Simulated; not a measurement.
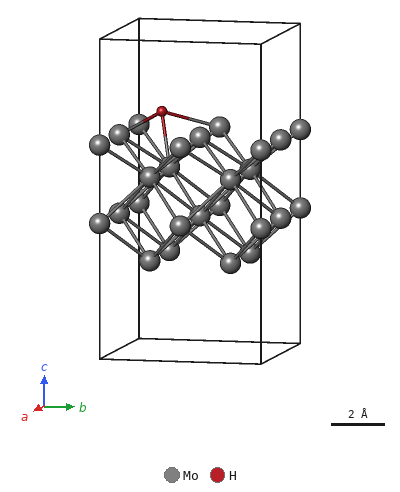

**Figure 1.** The starting structure (ball-and-stick view of the cell of the calculation, with the vacuum cut short, seen slightly off an axis). An atom can appear more than once, as a periodic image.

Run report: Mo16H, geometry relaxation (part 1 of 2)

- system: Mo16H (slab, 17 atoms in the cell)
- method: DFT, PBE, plane waves, PAW, PAW set soft_1, Ueff = -5 eV on Mo d, no spin polarisation

The structure derives from an entry of the Crystallography Open Database. Some settings of this run were made unusual or wrong on purpose. The input holds or restrains some coordinates. Forces given for the steps count only the free coordinates.

Input
```yaml
crystal:
  lattice:
    - [6.3209357483, 0.0, 0.0]
    - [0.0, 6.3209357483, 0.0]
    - [0.0, 0.0, 20.0883894453]
  atoms:
    - { symbol: Mo, position: [0.25, 0.25, 0.1991199947] }
    - { symbol: Mo, position: [0.25, 0.75, 0.1991199947] }
    - { symbol: Mo, position: [0.75, 0.25, 0.1991199947] }
    - { symbol: Mo, position: [0.75, 0.75, 0.1991199947] }
    - { symbol: Mo, position: [0.0, 0.0, 0.2777840379] }
    - { symbol: Mo, position: [0.0, 0.5, 0.2777840379] }
    - { symbol: Mo, position: [0.5, 0.0, 0.2777840379] }
    - { symbol: Mo, position: [0.5, 0.5, 0.2777840379] }
    - { symbol: Mo, position: [0.25, 0.25, 0.3589730499] }
    - { symbol: Mo, position: [0.25, 0.75, 0.3589730499] }
    - { symbol: Mo, position: [0.75, 0.25, 0.3589730499] }
    - { symbol: Mo, position: [0.75, 0.75, 0.3589730499] }
    - { symbol: Mo, position: [0.0, 0.0, 0.4275300152] }
    - { symbol: Mo, position: [0.0, 0.5, 0.4275300152] }
    - { symbol: Mo, position: [0.5, 0.0, 0.4275300152] }
    - { symbol: Mo, position: [0.5, 0.5, 0.4275300152] }
    - { symbol: H, position: [0.1875, 0.1875, 0.4617664989] }
basis:
  ecutwfc: 420
kpoints:
  mp_grid: { grid: [4, 4, 1] }
hamiltonian:
  xc: pbe
  pseudopotentials: { kind: paw, paw: { folder: soft_1 } }
  hubbard: { sites: [{ species: Mo, l: d, u_eff: -5.0 }] }
scf:
  occupations: { method: gaussian, width: 0.1 }
  max_iter: 60
output:
  forces: true
  eigenvalues: true
relax:
  adjacent_minimum: "off"
  f_tol: 0.025
  max_steps: 16
  constraints:
    - { sites: [0, 1, 2, 3, 4, 5, 6, 7, 8, 9, 10, 11, 12, 13, 14, 15] }
    - { sites: [16], fix: xy }
efield:
  axis: 3
  dipole_correction: true
  ramp_width: 0.04
```

Hardware: 4 threads of Intel Xeon (Sapphire Rapids), 64 GiB of memory available, shared host.

Run as:
```bash
dft run input.yaml --threads 4 --pin off --max-ram 12288MiB --backend cpu --events-out ev --progress --plain --runs-dir out
```

The program's output
```
The last accepted step is kept in [file] (removed where the run ends without a failure and the disk answers)
Mo: projections on atomic orbitals take those of the free atom [Ar 3d10] 4s2 4p6 4d5 5s1, of charge +0.00 (hamiltonian.pseudopotentials.projection_atoms); the dataset's partial waves leave at most 6.0e-6 of an orbital's norm unspanned inside its sphere
H: projections on atomic orbitals take those of the free atom 1s1, of charge +0.00 (hamiltonian.pseudopotentials.projection_atoms); the dataset's partial waves leave at most 1.0e-11 of an orbital's norm unspanned inside its sphere
Engine: dft, x86_64-unknown-linux-gnu
Pseudopotentials: kind: paw
Pseudopotential: Mo, paw, valence charge 14, recommended cutoff 420 eV (normal), [file]
Pseudopotential: H, paw, valence charge 1, recommended cutoff 420 eV (normal), [file]
Functional definition: PBE
  parameter kappa = 0.804
  parameter beta = 0.06672455060314922
  exchange = pbe_x(kappa = kappa, mu = beta*pi^2/3)
  correlation = pbe_c(beta = beta)
Crystal: 17 atoms, lattice volume = 802.616 Å³
Basis set: ecut = 420 eV, 15663 PW (Γ), exchange–correlation on 90×90×270 points (8 copies of the dense FFT grid, shifted against one another)
Bands: 135, of which v1, the nominal top of the filled ones, is band 113 counted from 1 (112 counted from 0)
Symmetry: 2 space group operations
Space group: Cm (ITA 8), of the structure as read, at distance tolerance 9.3e-5 Å
k-points: 7 of 16 (time reversal used)
Non-local potential: Mo, projectors of the file, l = 0: 3, l = 1: 2, l = 2: 2, l = 3: 1
Non-local potential: H, projectors of the file, l = 0: 2, l = 1: 1
PAW form: soft (Blöchl's): semilocal exchange-correlation on the pseudo side does not see the compensation charge
PAW one-centre angular grid: Mo, 590 points (default); XC on 64 Gauss nodes
PAW one-centre angular grid: H, 110 points (default); XC on 64 Gauss nodes
Initial density: superposition of atomic densities (neutral atoms: chi_scale 0, normalization atom)
Initial wavefunctions: pseudopotential atomic-orbital guess
Functional: x = pbe(κ = 0.804, μ = 0.2195149727645171), c = pbe(β = 0.06672455060314922)
SCF iter   1: F=—  HF=-79413.121038 eV  |F-HF|=—  |Δ(HF+E_count)|=         —  Δρ=6.32e-2  dr2=1.23e2  ethr=3.10e-3  p=0.000 e·Å  D=4.46e-7 V/Å  ΔV_dip=-0.00 eV  dr2_dipole=7.23e0  V_vac-E_F(+/−)=6.03/6.03 eV  ⟨swp⟩=8.4  Hψ=4318  notcnv=0
efield: sawtooth ramp at fractional position 0.8104 (placed from the atoms, in the widest stretch of the axis that holds none; the zero of the levels goes with the place), width 0.0400; the density the first Hamiltonian is built on has a dipole p = 0.000 e·Å; the dipole correction subtracts the counter field D = 4.46e-7 V/Å, which shifts the + side's vacuum level by -0.00 eV against the − side's; the planar-averaged density in the ramp window peaks in size at 1.0e-6 e/Å³
preconditioner: auto → LDOS  [metal: Δε(μ)=0.028 eV  Ē_g=4.211 eV  σ=0.100 eV  W_gap=0.16  n_scr=138 (ndim 8)  ℏωp=12.9 eV  f_vac=0.571  D(μ)=16.63/eV (n_scr^D=92)  β→1.0]
SCF iter   2: F=—  HF=-79401.652067 eV  |F-HF|=—  |Δ(HF+E_count)|=    1.15e1  Δρ=4.39e-2  dr2=5.73e1  ethr=3.10e-3  p=0.068 e·Å  D=1.53e-2 V/Å  ΔV_dip=-0.31 eV  dr2_dipole=3.17e0  V_vac-E_F(+/−)=3.75/4.06 eV  ⟨swp⟩=3.4  Hψ=2063  notcnv=0  defer=86
SCF iter   3: F=—  HF=-79398.755772 eV  |F-HF|=—  |Δ(HF+E_count)|=    2.90e0  Δρ=3.95e-2  dr2=6.39e1  ethr=3.10e-3  p=0.032 e·Å  D=7.21e-3 V/Å  ΔV_dip=-0.14 eV  dr2_dipole=4.08e0  V_vac-E_F(+/−)=4.20/4.34 eV  ⟨swp⟩=2.9  Hψ=1521  notcnv=0  defer=87
SCF iter   4: F=—  HF=-79395.920976 eV  |F-HF|=—  |Δ(HF+E_count)|=    2.83e0  Δρ=1.73e-2  dr2=1.18e1  ethr=3.10e-3  p=0.019 e·Å  D=4.36e-3 V/Å  ΔV_dip=-0.09 eV  dr2_dipole=1.20e0  V_vac-E_F(+/−)=3.90/3.99 eV  ⟨swp⟩=2.4  Hψ=1264  notcnv=0  defer=86
SCF iter   5: F=—  HF=-79395.233087 eV  |F-HF|=—  |Δ(HF+E_count)|=   6.88e-1  Δρ=6.94e-3  dr2=9.25e-1  ethr=3.10e-3  p=0.005 e·Å  D=1.15e-3 V/Å  ΔV_dip=-0.02 eV  dr2_dipole=2.27e-2  V_vac-E_F(+/−)=3.69/3.71 eV  ⟨swp⟩=2.4  Hψ=1176  notcnv=0  defer=91
SCF iter   6: F=—  HF=-79395.166179 eV  |F-HF|=—  |Δ(HF+E_count)|=   6.69e-2  Δρ=4.06e-3  dr2=2.72e-1  ethr=4.11e-4  p=-0.004 e·Å  D=-8.75e-4 V/Å  ΔV_dip=0.02 eV  dr2_dipole=6.01e-2  V_vac-E_F(+/−)=3.76/3.74 eV  ⟨swp⟩=2.0  Hψ=1273  notcnv=0  defer=91
SCF iter   7: F=—  HF=-79395.157536 eV  |F-HF|=—  |Δ(HF+E_count)|=   8.64e-3  Δρ=2.73e-3  dr2=1.31e-1  ethr=1.21e-4  p=-0.011 e·Å  D=-2.40e-3 V/Å  ΔV_dip=0.05 eV  dr2_dipole=1.69e-2  V_vac-E_F(+/−)=3.89/3.84 eV  ⟨swp⟩=1.9  Hψ=1156  notcnv=0  defer=91
SCF iter   8: F=—  HF=-79395.147526 eV  |F-HF|=—  |Δ(HF+E_count)|=   1.00e-2  Δρ=1.56e-3  dr2=2.82e-2  ethr=5.83e-5  p=-0.007 e·Å  D=-1.64e-3 V/Å  ΔV_dip=0.03 eV  dr2_dipole=7.63e-6  V_vac-E_F(+/−)=3.92/3.89 eV  ⟨swp⟩=2.0  Hψ=1136  notcnv=0  defer=91
SCF iter   9: F=—  HF=-79395.143861 eV  |F-HF|=—  |Δ(HF+E_count)|=   3.66e-3  Δρ=1.02e-3  dr2=1.23e-2  ethr=1.25e-5  p=-0.003 e·Å  D=-7.75e-4 V/Å  ΔV_dip=0.02 eV  dr2_dipole=1.01e-3  V_vac-E_F(+/−)=3.95/3.93 eV  ⟨swp⟩=2.3  Hψ=1216  notcnv=0  defer=91
SCF iter  10: F=—  HF=-79395.142341 eV  |F-HF|=—  |Δ(HF+E_count)|=   1.52e-3  Δρ=5.31e-4  dr2=2.80e-3  ethr=5.48e-6  p=0.001 e·Å  D=2.49e-4 V/Å  ΔV_dip=-0.00 eV  dr2_dipole=1.70e-4  V_vac-E_F(+/−)=3.97/3.97 eV  ⟨swp⟩=2.1  Hψ=1194  notcnv=0  defer=95
SCF iter  11: F=—  HF=-79395.142223 eV  |F-HF|=—  |Δ(HF+E_count)|=   1.18e-4  Δρ=2.48e-4  dr2=4.85e-4  ethr=1.24e-6  p=0.006 e·Å  D=1.34e-3 V/Å  ΔV_dip=-0.03 eV  dr2_dipole=3.99e-6  V_vac-E_F(+/−)=3.97/4.00 eV  ⟨swp⟩=2.0  Hψ=1207  notcnv=0  defer=95
SCF iter  12: F=—  HF=-79395.142311 eV  |F-HF|=—  |Δ(HF+E_count)|=   8.74e-5  Δρ=1.39e-4  dr2=1.77e-4  ethr=2.16e-7  p=0.008 e·Å  D=1.91e-3 V/Å  ΔV_dip=-0.04 eV  dr2_dipole=2.35e-6  V_vac-E_F(+/−)=3.96/4.00 eV  ⟨swp⟩=2.4  Hψ=1386  notcnv=0  defer=95
SCF iter  13: F=—  HF=-79395.142325 eV  |F-HF|=—  |Δ(HF+E_count)|=   1.46e-5  Δρ=7.48e-5  dr2=6.68e-5  ethr=7.89e-8  p=0.010 e·Å  D=2.18e-3 V/Å  ΔV_dip=-0.04 eV  dr2_dipole=5.67e-6  V_vac-E_F(+/−)=3.96/4.00 eV  ⟨swp⟩=2.1  Hψ=1204  notcnv=0  defer=95
SCF iter  14: F=-79395.142330 eV  HF=-79395.142334 eV  |F-HF|=4.46e-6  |Δ(HF+E_count)|=   8.84e-6  Δρ=3.24e-5  dr2=1.41e-5  ethr=6.94e-9  p=0.010 e·Å  D=2.31e-3 V/Å  ΔV_dip=-0.05 eV  dr2_dipole=2.67e-6  V_vac-E_F(+/−)=3.96/4.00 eV  ⟨swp⟩=16.1  Hψ=5244  notcnv=0
SCF 1 converged in 14 iterations: F = -79395.142330 eV  dr2 = 1.41e-5
  greatest PAW one-centre occupation: 0.999 electrons in one spin orbital (limit 2), on the Mo atom at site 10 (counted from 0), in its partial waves of l = 0
relax step   1: F+E_penalty+E_count = -79395.14232961 eV  Δ(F+E_penalty+E_count) = +0.000e0 eV  max|allowed force component| = 9.055e-2 eV/Å  Δτ_max = 0.0000 Å  (14 SCF iters, dr2 threshold 1.56e-5 eV, accepted)
Initial density: handed on by an earlier stage of this run
Initial wavefunctions: those handed on with the density
iter 1 solved again at ethr=1.35e-6 eV; its pass at ethr=3.10e-3 eV (dr2=3.04e-3 eV) is discarded
SCF iter   1: F=—  HF=-79395.145054 eV  |F-HF|=—  |Δ(HF+E_count)|=         —  Δρ=6.11e-4  dr2=3.05e-3  ethr=1.35e-6  p=0.010 e·Å  D=2.31e-3 V/Å  ΔV_dip=-0.05 eV  dr2_dipole=1.37e-5  V_vac-E_F(+/−)=3.96/4.00 eV  ⟨swp⟩=3.0  Hψ=2644  notcnv=0  defer=19
efield: sawtooth ramp at fractional position 0.8104 (handed on by an earlier solve), width 0.0400; the density the first Hamiltonian is built on has a dipole p = 0.010 e·Å; the dipole correction subtracts the counter field D = 2.31e-3 V/Å, which shifts the + side's vacuum level by -0.05 eV against the − side's; the planar-averaged density in the ramp window peaks in size at 2.5e-6 e/Å³
preconditioner: auto → LDOS  [insulator: Δε(μ)=0.163 eV  Ē_g=3.448 eV  σ=0.100 eV  W_gap=0.61  n_scr=138 (ndim 8)  ℏωp=12.9 eV  f_vac=0.579  D(μ)=19.64/eV (n_scr^D=120)  ε∞_Penn≈15.0  β→1.0]
SCF iter   2: F=—  HF=-79395.144520 eV  |F-HF|=—  |Δ(HF+E_count)|=   5.34e-4  Δρ=2.33e-4  dr2=1.02e-3  ethr=1.35e-6  p=0.012 e·Å  D=2.74e-3 V/Å  ΔV_dip=-0.06 eV  dr2_dipole=3.78e-5  V_vac-E_F(+/−)=3.95/4.00 eV  ⟨swp⟩=2.9  Hψ=1197  notcnv=0  defer=19
SCF iter   3: F=—  HF=-79395.144459 eV  |F-HF|=—  |Δ(HF+E_count)|=   6.09e-5  Δρ=2.24e-4  dr2=1.24e-3  ethr=4.55e-7  p=0.012 e·Å  D=2.70e-3 V/Å  ΔV_dip=-0.05 eV  dr2_dipole=7.89e-5  V_vac-E_F(+/−)=3.95/4.00 eV  ⟨swp⟩=2.7  Hψ=1210  notcnv=0  defer=19
SCF iter   4: F=—  HF=-79395.144338 eV  |F-HF|=—  |Δ(HF+E_count)|=   1.21e-4  Δρ=4.71e-5  dr2=2.57e-5  ethr=4.55e-7  p=0.012 e·Å  D=2.71e-3 V/Å  ΔV_dip=-0.05 eV  dr2_dipole=1.76e-6  V_vac-E_F(+/−)=3.95/4.00 eV  ⟨swp⟩=2.1  Hψ=1192  notcnv=0  defer=19
SCF iter   5: F=—  HF=-79395.144214 eV  |F-HF|=—  |Δ(HF+E_count)|=   1.25e-4  Δρ=2.91e-5  dr2=1.79e-5  ethr=1.14e-8  p=0.012 e·Å  D=2.72e-3 V/Å  ΔV_dip=-0.05 eV  dr2_dipole=3.71e-6  V_vac-E_F(+/−)=3.95/4.00 eV  ⟨swp⟩=3.0  Hψ=1402  notcnv=0  defer=19
SCF iter   6: F=—  HF=-79395.144214 eV  |F-HF|=—  |Δ(HF+E_count)|=   3.86e-7  Δρ=2.00e-5  dr2=6.51e-6  ethr=7.94e-9  p=0.012 e·Å  D=2.72e-3 V/Å  ΔV_dip=-0.05 eV  dr2_dipole=7.11e-9  V_vac-E_F(+/−)=3.95/4.00 eV  ⟨swp⟩=2.0  Hψ=1156  notcnv=0  defer=19
SCF iter   7: F=—  HF=-79395.144214 eV  |F-HF|=—  |Δ(HF+E_count)|=   5.57e-7  Δρ=6.48e-6  dr2=7.83e-7  ethr=2.89e-9  p=0.012 e·Å  D=2.71e-3 V/Å  ΔV_dip=-0.05 eV  dr2_dipole=1.81e-7  V_vac-E_F(+/−)=3.95/4.00 eV  ⟨swp⟩=2.0  Hψ=1189  notcnv=0  defer=19
SCF iter   8: F=—  HF=-79395.144214 eV  |F-HF|=—  |Δ(HF+E_count)|=   1.41e-9  Δρ=3.97e-6  dr2=2.16e-7  ethr=3.48e-10  p=0.012 e·Å  D=2.71e-3 V/Å  ΔV_dip=-0.05 eV  dr2_dipole=3.48e-8  V_vac-E_F(+/−)=3.95/4.00 eV  ⟨swp⟩=2.0  Hψ=1193  notcnv=0  defer=19
SCF iter   9: F=-79395.144214 eV  HF=-79395.144214 eV  |F-HF|=7.73e-8  |Δ(HF+E_count)|=   3.52e-8  Δρ=2.23e-6  dr2=8.79e-8  ethr=4.44e-11  p=0.012 e·Å  D=2.70e-3 V/Å  ΔV_dip=-0.05 eV  dr2_dipole=1.00e-8  V_vac-E_F(+/−)=3.95/4.00 eV  ⟨swp⟩=12.0  Hψ=4014  notcnv=0
SCF 2 converged in 9 iterations: F = -79395.144214 eV  dr2 = 8.79e-8
relax step   2: F+E_penalty+E_count = -79395.14421370 eV  Δ(F+E_penalty+E_count) = -1.884e-3 eV  max|allowed force component| = 3.665e-3 eV/Å  Δτ_max = 0.0424 Å  (9 SCF iters, accepted)
```

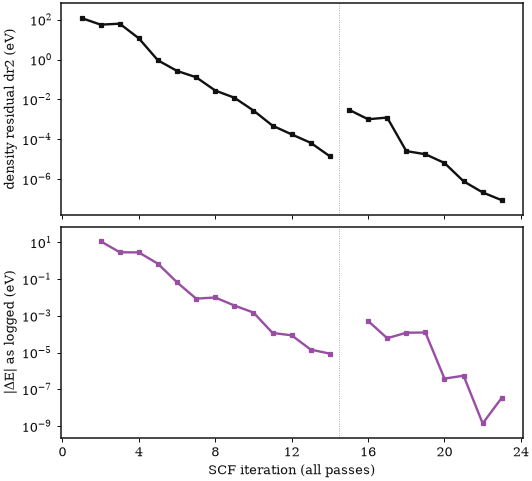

**Figure 2.** Convergence of the self-consistent field: density residual dr2 and size of the energy change against the SCF iteration. The dotted lines part the SCF passes of the relaxation: geometry steps, rejected trials and re-solves on a re-selected basis. The passes take 14 and 9 iterations.

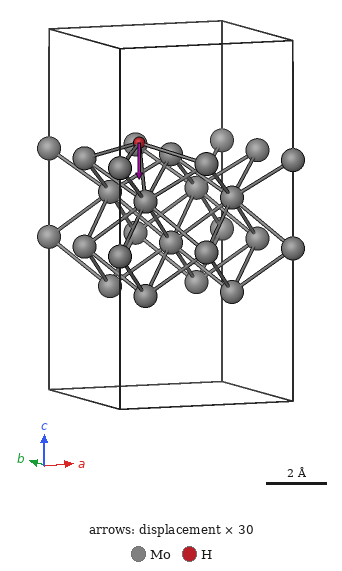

**Figure 3.** The starting structure with the displacements as pink arrows, magnified 30 times (ball-and-stick view of the cell of the calculation, with the vacuum cut short, seen slightly off an axis). After 1 geometry step the energy has fallen by 0.1 meV per atom. The largest force component goes from 0.091 to 0.0037 eV/Å. The atom that moves furthest is H17 (0.042 Å). Mo stays in place. The cell doesn't change. Distances before and after: Mo9–H17 2.139 → 2.098 Å, Mo13–H17 1.812 → 1.796 Å, Mo14–H17 2.404 → 2.392 Å. (Atoms are counted from 1 in the order of the input.)

```
SCF converged after 9 iterations
Free energy (F): -79395.144214 eV
Harris-Foulkes:  -79395.144214 eV  (|F-HF|=7.73e-8)
Internal energy: -79395.045853 eV  (E = F + TS)
E sigma→0 (E₀):  -79395.095033 eV
Entropy (-TS):   -0.098361 eV (-5.786 meV/atom)
Fermi energy:    3.914326 eV
Dipole field:    D = 0.002637 V/Å  (p = 0.011699 e·Å, saw-weighted, corrected)
Work function:   Φ+ = 3.9502 eV   Φ− = 4.0032 eV
Levels:          The Fermi level and band energies are counted from a zero that moves with the ramp; work functions are not
--- Per-component energies (eV) ---
  E_band       = -4632.802171
  E_kinetic    = 6737.219271
  E_local      = -198097.261180  (includes V_loc(G=0)·N_el)
  E_nonlocal   = 2393.668616
  E_hartree    = 95190.380217
  E_xc         = -2804.708500
  E_vxc        = -3494.406942  (∫ρ·V_xc dr)
  E_hubbard    = -99.119734  (on-site DFT+U / exact-exchange correction)
  E_vhub       = 10.881256  (the Hubbard potential's part of the band-sum identity)
  E_paw        = -51394.610813  (= ΣΔE_a)
  E_vpaw       = -2563.831146  (= ΣTr[D̂ρ^β])
  E_aug_tail   = -0.000098  (compensation charges beyond the density's cutoff)
  E_efield     = 0.000015  (sawtooth field / dipole correction)
  E_vefield    = 0.166359  (∫n·V_field dr)
  E_ewald      = 68679.386352
  E_smearing   = -0.098361  (= −TS)
  E_closure    = -0.000000  (closes the sum)
  Σ components = -79395.144214   (vs F -79395.144214, Δ=0.00e0)
```

Timing: the run behind this (17 atoms in its input) needed 47 s (wall time) on 4 threads of Intel Xeon Platinum 8488C (Sapphire Rapids). The machine was shared, and the program was a development build.
